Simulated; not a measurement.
# Ni$_{3}$Ge: geometry relaxation (part 1 of 3)

System: Ni$_{3}$Ge (interface cell, 24 atoms in the cell).
Method: DFT PBE, scalar-relativistic, plane waves, PAW, no spin polarisation.

The structure derives from a Materials Project entry. It belongs to a series of runs on one base structure; here: antiphase boundary on (1 1 1), shift by [0.5, 0.5, 0] of the cube.

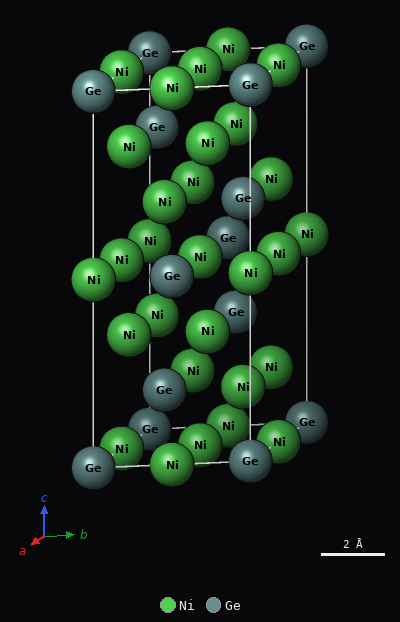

Figure 1. The starting structure (spheres-only view of the cell of the calculation, seen slightly off an axis). An atom can appear more than once, as a periodic image.

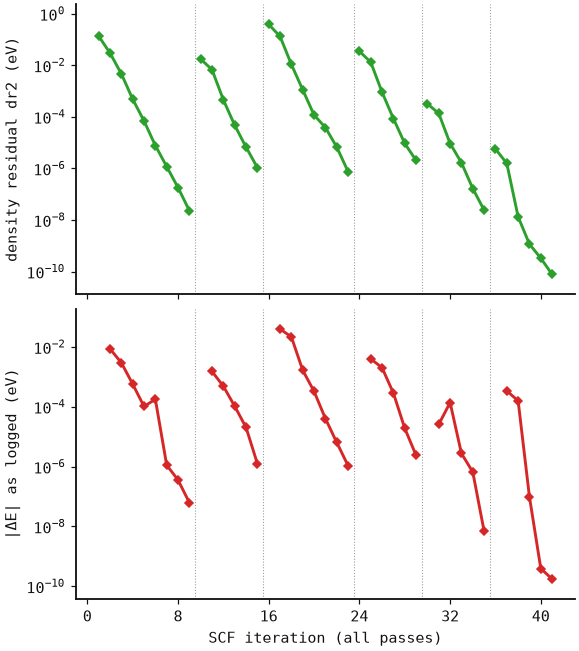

Figure 2. Convergence of the self-consistent field: density residual dr2 and size of the energy change against the SCF iteration. The dotted lines part the SCF passes of the relaxation: geometry steps, rejected trials and re-solves on a re-selected basis. The 6 passes take 6 to 9 iterations each, 41 in all.

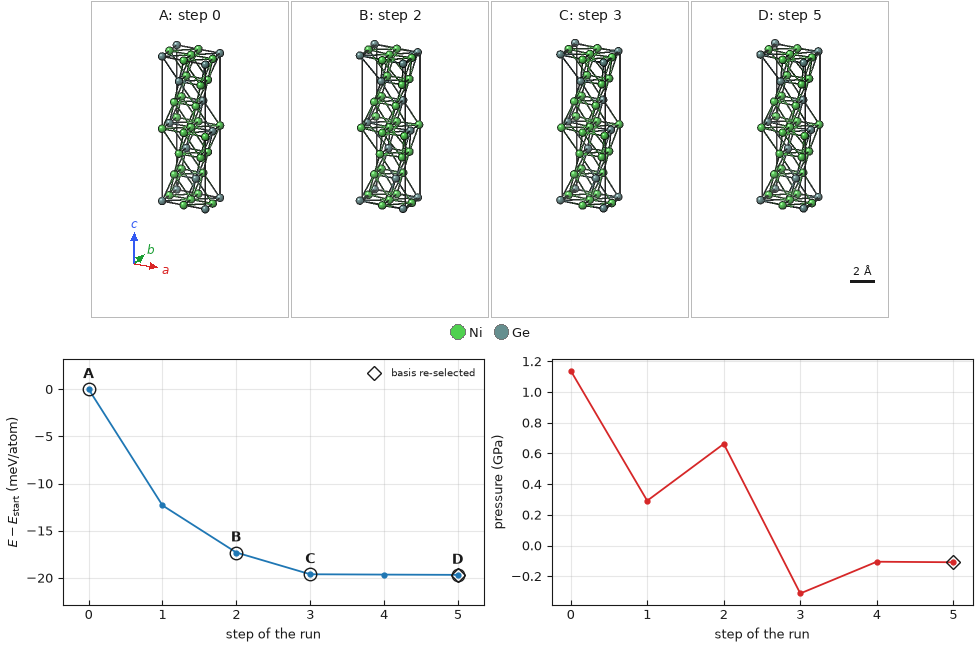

Figure 3. Frames of the relaxation (ball-and-stick view of the cell of the calculation, seen slightly off an axis) above the curves, on which the letters mark them (the first geometry is step 0 here and step 1 in the log).

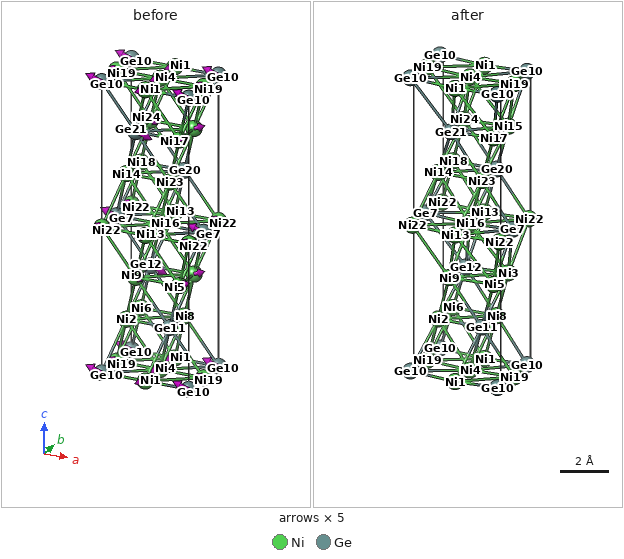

Figure 4. Before (left) and after (right) the relaxation, at one scale (ball-and-stick view of the cell of the calculation, seen slightly off an axis). The pink arrows give the displacements (without the part carried along by the change of the cell), magnified 5 times. The energy falls by 19.6 meV per atom in 4 geometry steps. The largest force component goes from 1 to 0.0037 eV/Å. The pressure goes from 1.14 to −0.11 GPa. The largest moves relative to the cell, 0.16 Å, are those of Ge7, Ge10, Ge12 and Ge21. Largest moves by element: Ge 0.16 Å, Ni 0.10 Å. Cell: a = b stay at 5.060 Å, c 12.394 → 12.478 Å (+0.7 %). Volume +0.7 %. Among the contacts that change: Ge10–Ge21 2.530 → 2.818 Å, Ni19–Ni24 2.530 → 2.672 Å, Ge21–Ni23 2.530 → 2.407 Å, Ni1–Ni17 2.530 → 2.613 Å. A last SCF at the same geometry on a re-selected plane-wave basis shifts the energy by next to nothing (0.0 meV per atom). (Atoms are counted from 1 in the order of the input.)

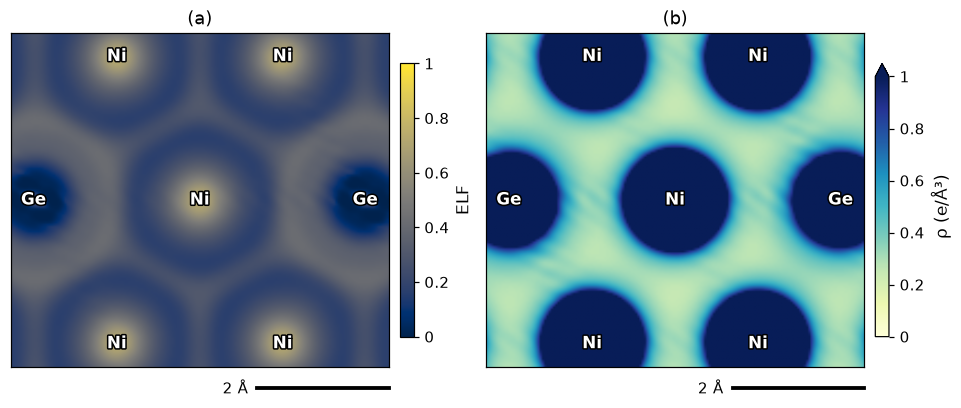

Figure 5. (a) ELF; (b) valence charge density (pseudo) on the (001) plane of the calculation cell. Ni–Ni (2.53 Å): ρ is about 0.32 e/Å³ halfway; the ELF is about 0.25 at the midpoint; no shared electron pair. Away from the nuclei the density in this plane falls to 0.25 e/Å³ at its lowest. The strong features right at Ni lie inside the PAW spheres (semicore, d or f shells) and say nothing about bonding. In a PAW calculation such maps are meaningful between the atoms, not at the nuclei.

The input and output of the run follow.

**The input**
```yaml
crystal:
  lattice:
    - [5.0599390374, 0.0, 0.0]
    - [-2.5299695187, 4.382035748, 0.0]
    - [0.0, 0.0, 12.3942687712]
  atoms:
    - { symbol: Ni, position: [0.5, 0.0, 0.0] }
    - { symbol: Ni, position: [0.1666666667, 0.3333333333, 0.1666666667] }
    - { symbol: Ni, position: [0.8333333333, 0.6666666667, 0.3333333333] }
    - { symbol: Ni, position: [0.5, 0.5, 0.0] }
    - { symbol: Ni, position: [0.8333333333, 0.1666666667, 0.3333333333] }
    - { symbol: Ni, position: [0.1666666667, 0.8333333333, 0.1666666667] }
    - { symbol: Ge, position: [0.0, 0.5, 0.5] }
    - { symbol: Ni, position: [0.6666666667, 0.8333333333, 0.1666666667] }
    - { symbol: Ni, position: [0.3333333333, 0.1666666667, 0.3333333333] }
    - { symbol: Ge, position: [0.0, 0.0, 0.0] }
    - { symbol: Ge, position: [0.6666666667, 0.3333333333, 0.1666666667] }
    - { symbol: Ge, position: [0.3333333333, 0.6666666667, 0.3333333333] }
    - { symbol: Ni, position: [0.5, 0.0, 0.5] }
    - { symbol: Ni, position: [0.1666666667, 0.3333333333, 0.6666666667] }
    - { symbol: Ni, position: [0.8333333333, 0.6666666667, 0.8333333333] }
    - { symbol: Ni, position: [0.5, 0.5, 0.5] }
    - { symbol: Ni, position: [0.8333333333, 0.1666666667, 0.8333333333] }
    - { symbol: Ni, position: [0.1666666667, 0.8333333333, 0.6666666667] }
    - { symbol: Ni, position: [0.0, 0.5, 0.0] }
    - { symbol: Ge, position: [0.6666666667, 0.8333333333, 0.6666666667] }
    - { symbol: Ge, position: [0.3333333333, 0.1666666667, 0.8333333333] }
    - { symbol: Ni, position: [1.0, 0.0, 0.5] }
    - { symbol: Ni, position: [0.6666666667, 0.3333333333, 0.6666666667] }
    - { symbol: Ni, position: [0.3333333333, 0.6666666667, 0.8333333333] }
basis:
  ecutwfc: 420
kpoints:
  mp_grid: { grid: [12, 12, 3] }
hamiltonian:
  xc: pbe
scf:
  occupations: { method: gaussian, width: 0.1 }
output:
  forces: true
  stress: true
  eigenvalues: true
  populations: true
  write_density: true
  write_potential: true
  elf: true
  volumetric_format: npy
relax:
  adjacent_minimum: "off"
  f_tol: 0.02
  max_steps: 45
  cell: { fix: [a, b, alpha, beta, gamma], stress_tol: 0.1 }
```

Launched with:
```bash
dft run input.yaml --threads 4 --pin off --max-ram 11264MiB --backend cpu --events-out ev --progress --plain --runs-dir out
```

**What the program printed**
```
Engine: dft, x86_64-unknown-linux-gnu
Pseudopotentials: kind: paw
Pseudopotential: Ni, paw, valence charge 18, recommended cutoff 420 eV (normal), Ni.paw
Pseudopotential: Ge, paw, valence charge 14, recommended cutoff 420 eV (normal), Ge.paw
Functional definition: PBE
  parameter kappa = 0.804
  parameter beta = 0.06672455060314922
  exchange = pbe_x(kappa = kappa, mu = beta*pi^2/3)
  correlation = pbe_c(beta = beta)
Crystal: 24 atoms, lattice volume = 274.816 Å³
Basis set: ecut = 420 eV, 5447 PW (Γ), exchange–correlation on 72×72×180 points (8 copies of the dense FFT grid, shifted against one another)
Bands: 245, of which v1, the nominal top of the filled ones, is band 204 counted from 1 (203 counted from 0)
Symmetry: 8 space group operations
Space group: C2/m (ITA 12), of the structure as read, at distance tolerance 6.5e-5 Å
k-points: 121 of 432
Non-local potential: Ni, projectors of the file, l = 0: 3, l = 1: 2, l = 2: 3, l = 3: 1
Non-local potential: Ge, projectors of the file, l = 0: 2, l = 1: 2, l = 2: 3, l = 3: 1
PAW form: soft (Blöchl's): semilocal exchange-correlation on the pseudo side does not see the compensation charge
PAW one-centre angular grid: Ni, 590 points (default); XC on 64 Gauss nodes
PAW one-centre angular grid: Ge, 590 points (default); XC on 64 Gauss nodes
Initial density: superposition of atomic densities (neutral atoms: chi_scale 0, normalization atom), corrected by the library's trained network
Initial wavefunctions: pseudopotential atomic-orbital guess
Functional: x = pbe(κ = 0.804, μ = 0.2195149727645171), c = pbe(β = 0.06672455060314922)
SCF iter   1: F=—  HF=-130890.011959 eV  |F-HF|=—  |Δ(HF+E_count)|=         —  Δρ=8.35e-3  dr2=1.37e-1  ethr=1.77e-3  ⟨swp⟩=5.0  Hψ=87146  notcnv=0  defer=2393
preconditioner: auto → Kerker (q_TF=auto, 2.914 Å⁻¹)  [metal: Δε(μ)=0.002 eV  Ē_g=12.775 eV  σ=0.100 eV  W_gap=0.01  n_scr=136 (ndim 8)  ℏωp=36.4 eV  f_vac=0.000  D(μ)=16.80/eV (n_scr^D=174)]
SCF iter   2: F=—  HF=-130890.003272 eV  |F-HF|=—  |Δ(HF+E_count)|=   8.69e-3  Δρ=3.41e-3  dr2=3.01e-2  ethr=3.37e-5  ⟨swp⟩=2.0  Hψ=38971  notcnv=0  defer=2438
SCF iter   3: F=—  HF=-130890.000288 eV  |F-HF|=—  |Δ(HF+E_count)|=   2.98e-3  Δρ=1.04e-3  dr2=4.73e-3  ethr=7.38e-6  ⟨swp⟩=1.2  Hψ=26529  notcnv=0  defer=2438
SCF iter   4: F=—  HF=-130889.999709 eV  |F-HF|=—  |Δ(HF+E_count)|=   5.79e-4  Δρ=2.76e-4  dr2=4.90e-4  ethr=1.16e-6  ⟨swp⟩=2.0  Hψ=35147  notcnv=0  defer=2438
SCF iter   5: F=—  HF=-130889.999606 eV  |F-HF|=—  |Δ(HF+E_count)|=   1.03e-4  Δρ=1.56e-4  dr2=7.01e-5  ethr=1.20e-7  ⟨swp⟩=2.0  Hψ=41941  notcnv=0  defer=2438
SCF iter   6: F=—  HF=-130889.999427 eV  |F-HF|=—  |Δ(HF+E_count)|=   1.79e-4  Δρ=5.90e-5  dr2=7.78e-6  ethr=1.72e-8  ⟨swp⟩=2.0  Hψ=46006  notcnv=0  defer=2438
SCF iter   7: F=—  HF=-130889.999426 eV  |F-HF|=—  |Δ(HF+E_count)|=   1.13e-6  Δρ=1.90e-5  dr2=1.19e-6  ethr=1.91e-9  ⟨swp⟩=2.0  Hψ=39723  notcnv=0  defer=2438
SCF iter   8: F=—  HF=-130889.999425 eV  |F-HF|=—  |Δ(HF+E_count)|=   3.59e-7  Δρ=9.41e-6  dr2=1.82e-7  ethr=2.92e-10  ⟨swp⟩=2.0  Hψ=47500  notcnv=0  defer=2438
SCF iter   9: F=-130889.999425 eV  HF=-130889.999425 eV  |F-HF|=1.41e-8  |Δ(HF+E_count)|=   6.28e-8  Δρ=2.17e-6  dr2=2.32e-8  ethr=2.45e-11  ⟨swp⟩=12.6  Hψ=214940  notcnv=0
SCF 1 converged in 9 iterations: F = -130889.999425 eV  dr2 = 2.32e-8
  greatest PAW one-centre occupation: 1.001 electrons in one spin orbital (limit 2), on the Ni atom at site 22 (counted from 0), in its partial waves of l = 1
relax step   1: F+E_penalty+E_count = -130889.99942535 eV  Δ(F+E_penalty+E_count) = +0.000e0 eV  max|allowed force component| = 1.045e0 eV/Å  Δτ_max = 0.0000 Å  P = +1.140 GPa  Ω = 274.816 Å³  fix = [a, b, alpha, beta, gamma]  reactions: a +0.954, b -0.005 GPa; beta +2.473, gamma -0.554 GPa/rad  (9 SCF iters, dr2 threshold 1.00e-7 eV, accepted)
Crystal: 24 atoms, lattice volume = 275.832 Å³
Initial density: handed on by an earlier stage of this run
Initial wavefunctions: those handed on with the density
iter 1 solved again at ethr=4.65e-6 eV; its pass at ethr=3.10e-3 eV (dr2=1.90e-2 eV) is discarded
SCF iter   1: F=—  HF=-130890.297224 eV  |F-HF|=—  |Δ(HF+E_count)|=         —  Δρ=4.50e-3  dr2=1.76e-2  ethr=4.65e-6  ⟨swp⟩=2.0  Hψ=135203  notcnv=0
preconditioner: auto → Kerker (q_TF=auto, 2.912 Å⁻¹)  [metal: Δε(μ)=0.002 eV  Ē_g=12.760 eV  σ=0.100 eV  W_gap=0.01  n_scr=136 (ndim 8)  ℏωp=36.3 eV  f_vac=0.000  D(μ)=16.86/eV (n_scr^D=174)]
SCF iter   2: F=—  HF=-130890.295705 eV  |F-HF|=—  |Δ(HF+E_count)|=   1.52e-3  Δρ=2.39e-3  dr2=6.78e-3  ethr=4.30e-6  ⟨swp⟩=1.0  Hψ=29645  notcnv=0
SCF iter   3: F=—  HF=-130890.295217 eV  |F-HF|=—  |Δ(HF+E_count)|=   4.89e-4  Δρ=3.11e-4  dr2=4.60e-4  ethr=1.66e-6  ⟨swp⟩=2.1  Hψ=43813  notcnv=0
SCF iter   4: F=—  HF=-130890.295112 eV  |F-HF|=—  |Δ(HF+E_count)|=   1.05e-4  Δρ=1.22e-4  dr2=4.75e-5  ethr=1.13e-7  ⟨swp⟩=2.0  Hψ=41227  notcnv=0
SCF iter   5: F=—  HF=-130890.295091 eV  |F-HF|=—  |Δ(HF+E_count)|=   2.05e-5  Δρ=4.03e-5  dr2=6.75e-6  ethr=1.16e-8  ⟨swp⟩=2.0  Hψ=36417  notcnv=0
SCF iter   6: F=-130890.295089 eV  HF=-130890.295090 eV  |F-HF|=6.78e-7  |Δ(HF+E_count)|=   1.26e-6  Δρ=1.89e-5  dr2=1.08e-6  ethr=5.88e-10  ⟨swp⟩=10.0  Hψ=255260  notcnv=0
SCF 2 converged in 6 iterations: F = -130890.295089 eV  dr2 = 1.08e-6
[... from here on the iterations of each SCF are left out, up to the last one ...]
relax step   2: F+E_penalty+E_count = -130890.29508910 eV  Δ(F+E_penalty+E_count) = -2.957e-1 eV  max|allowed force component| = 4.599e-1 eV/Å  Δτ_max = 0.0599 Å  P = +0.292 GPa  Ω = 275.832 Å³  energy of the carried Pulay correction = -4.015e-4 eV  fix = [a, b, alpha, beta, gamma]  reactions: a +0.254, b -0.268 GPa; beta +2.149, gamma -0.302 GPa/rad  (6 SCF iters, dr2 threshold 2.40e-6 eV, accepted)
Crystal: 24 atoms, lattice volume = 275.833 Å³
preconditioner: auto → Kerker (q_TF=auto, 2.912 Å⁻¹)  [metal: Δε(μ)=0.000 eV  Ē_g=12.775 eV  σ=0.100 eV  W_gap=0.00  n_scr=136 (ndim 8)  ℏωp=36.3 eV  f_vac=0.000  D(μ)=16.61/eV (n_scr^D=174)]
SCF 3 converged in 8 iterations: F = -130890.414886 eV  dr2 = 7.59e-7
relax step   3: F+E_penalty+E_count = -130890.41488604 eV  Δ(F+E_penalty+E_count) = -1.198e-1 eV  max|allowed force component| = 3.642e-1 eV/Å  Δτ_max = 0.1468 Å  P = +0.662 GPa  Ω = 275.833 Å³  energy of the carried Pulay correction = -4.018e-4 eV  fix = [a, b, alpha, beta, gamma]  reactions: a +0.395, b +0.283 GPa; beta +2.836, gamma -0.065 GPa/rad  (8 SCF iters, dr2 threshold 2.40e-6 eV, accepted)
Crystal: 24 atoms, lattice volume = 277.025 Å³
Basis set: ecut = 420 eV, 5471 PW (Γ), exchange–correlation on 72×72×180 points (8 copies of the dense FFT grid, shifted against one another)
preconditioner: auto → Kerker (q_TF=auto, 2.910 Å⁻¹)  [metal: Δε(μ)=0.001 eV  Ē_g=12.740 eV  σ=0.100 eV  W_gap=0.01  n_scr=124 (ndim 8)  ℏωp=36.2 eV  f_vac=0.000  D(μ)=16.64/eV (n_scr^D=174)]
SCF 4 converged in 6 iterations: F = -130890.470180 eV  dr2 = 2.05e-6
relax step   4: F+E_penalty+E_count = -130890.47018045 eV  Δ(F+E_penalty+E_count) = -5.529e-2 eV  max|allowed force component| = 3.594e-2 eV/Å  Δτ_max = 0.0636 Å  P = -0.312 GPa  Ω = 277.025 Å³  energy of the carried Pulay correction = -8.710e-4 eV  fix = [a, b, alpha, beta, gamma]  reactions: a -0.350, b -0.333 GPa; beta +2.492, gamma +0.010 GPa/rad  (6 SCF iters, dr2 threshold 2.40e-6 eV, accepted)
Crystal: 24 atoms, lattice volume = 276.680 Å³
preconditioner: auto → Kerker (q_TF=auto, 2.911 Å⁻¹)  [metal: Δε(μ)=0.002 eV  Ē_g=12.745 eV  σ=0.100 eV  W_gap=0.01  n_scr=124 (ndim 8)  ℏωp=36.3 eV  f_vac=0.000  D(μ)=16.65/eV (n_scr^D=174)]
SCF 5 converged in 6 iterations: F = -130890.471018 eV  dr2 = 2.43e-8
relax step   5: F+E_penalty+E_count = -130890.47101785 eV  Δ(F+E_penalty+E_count) = -8.374e-4 eV  max|allowed force component| = 3.735e-3 eV/Å  Δτ_max = 0.0045 Å  P = -0.105 GPa  Ω = 276.680 Å³  energy of the carried Pulay correction = -7.351e-4 eV  fix = [a, b, alpha, beta, gamma]  reactions: a -0.167, b -0.234 GPa; beta +2.493, gamma -0.039 GPa/rad  (6 SCF iters, dr2 threshold 1.61e-7 eV, accepted)
Initial wavefunctions: pseudopotential atomic-orbital guess (no wavefunctions were taken with the density)
iter 1 solved again at ethr=4.01e-8 eV; its pass at ethr=3.10e-3 eV (dr2=1.63e-4 eV) is discarded
SCF iter   1: F=—  HF=-130890.471224 eV  |F-HF|=—  |Δ(HF+E_count)|=         —  Δρ=3.15e-4  dr2=5.72e-6  ethr=4.01e-8  ⟨swp⟩=3.0  Hψ=176319  notcnv=0
preconditioner: auto → Kerker (q_TF=auto, 2.911 Å⁻¹)  [metal: Δε(μ)=0.002 eV  Ē_g=12.745 eV  σ=0.100 eV  W_gap=0.01  n_scr=124 (ndim 8)  ℏωp=36.3 eV  f_vac=0.000  D(μ)=16.66/eV (n_scr^D=174)]
SCF iter   2: F=—  HF=-130890.471567 eV  |F-HF|=—  |Δ(HF+E_count)|=   3.43e-4  Δρ=1.61e-4  dr2=1.58e-6  ethr=1.40e-9  ⟨swp⟩=1.6  Hψ=30282  notcnv=0
SCF iter   3: F=—  HF=-130890.471726 eV  |F-HF|=—  |Δ(HF+E_count)|=   1.59e-4  Δρ=5.36e-6  dr2=1.34e-8  ethr=3.87e-10  ⟨swp⟩=1.0  Hψ=29656  notcnv=0
SCF iter   4: F=—  HF=-130890.471726 eV  |F-HF|=—  |Δ(HF+E_count)|=   9.76e-8  Δρ=6.98e-7  dr2=1.16e-9  ethr=3.28e-12  ⟨swp⟩=2.0  Hψ=54295  notcnv=0
iter 5 did not close the SCF: its close was put off for the readings that it lacked (scf_convergence_deferred on its scf_iter line)
SCF iter   5: F=-130890.471726 eV  HF=-130890.471726 eV  |F-HF|=8.73e-11  |Δ(HF+E_count)|=  3.93e-10  Δρ=3.79e-7  dr2=3.32e-10  ethr=1.00e-12  ⟨swp⟩=2.0  Hψ=33299  notcnv=0
SCF iter   6: F=-130890.471726 eV  HF=-130890.471726 eV  |F-HF|=1.75e-10  |Δ(HF+E_count)|=  1.75e-10  Δρ=1.72e-7  dr2=7.75e-11  ethr=1.00e-12  ⟨swp⟩=5.0  Hψ=141960  notcnv=0
SCF 6 converged in 6 iterations: F = -130890.471726 eV  dr2 = 7.75e-11
```

Time and hardware: a run of the PBE cell relaxation behind this (24 atoms in its input) took 11 min (wall time) on 4 threads of Intel Xeon Gold 6455B (Sapphire Rapids), with a peak memory of 5.8 GiB. The host was shared with other jobs. The program was a development build.
